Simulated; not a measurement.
Input file:

```
crystal:
  lattice:
    - [3.6147290223, 0.0, 0.0]
    - [0.0, 3.6147290223, 0.0]
    - [0.0, 0.0, 4.3749989796]
  atoms:
    - { symbol: Tl, position: [0.0, 0.0, 0.0] }
    - { symbol: Sn, position: [0.5, 0.5, 0.5] }
basis:
  ecutwfc: 420
  ecutrho_ratio: 4
kpoints:
  mp_grid: { grid: [10, 10, 8] }
hamiltonian:
  xc: pbesol
scf:
  occupations: { method: gaussian, width: 0.05 }
output:
  forces: true
  stress: true
  eigenvalues: true
  eigenstates:
    nscf_kmesh: { grid: [16, 16, 14] }
    de_dk: true
    e_range: [-2.5, 2.5]
  write_density: true
  write_potential: true
  elf: true
  volumetric_format: npy
```

Command:

```sh
dft run input.yaml --threads 4 --pin off --max-ram 9216MiB --backend cpu --events-out ev --progress --plain --runs-dir out
```

Below, planes, directions and counts refer to the conventional cell (a = 3.61 Å, b = 3.61 Å, c = 4.37 Å, α = 90.00°, β = 90.00°, γ = 90.00°).

Space group P4/mmm; started from the TlSn prototype; computed without spin polarisation.

These are results of DFT PBEsol, scalar-relativistic, plane waves, PAW, not measurements.

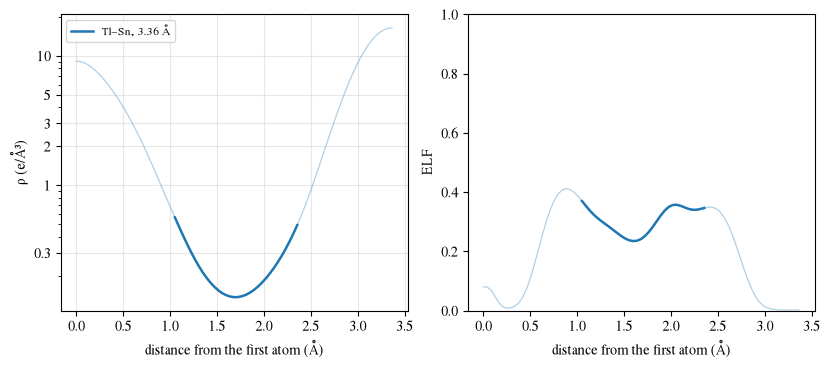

TlSn. Valence charge density (pseudo) and ELF along straight lines between neighbouring atoms. Thin, pale parts lie inside the atomic spheres.

The density is the valence pseudo-density of a PAW calculation; it isn't the true density close to the nuclei.

Q: What can be read from the curves?

A: Tl–Sn (3.36 Å): ρ at the midpoint is about 0.14 e/Å³; the ELF is about 0.25 at the midpoint: no shared electron pair shows on this line.

Cost: the PBEsol single point behind this (2 atoms in its input) took 5.5 s on 4 threads of Arm Neoverse V2, with a peak memory of 0.48 GiB. The host was shared with other jobs. The program was a development build.
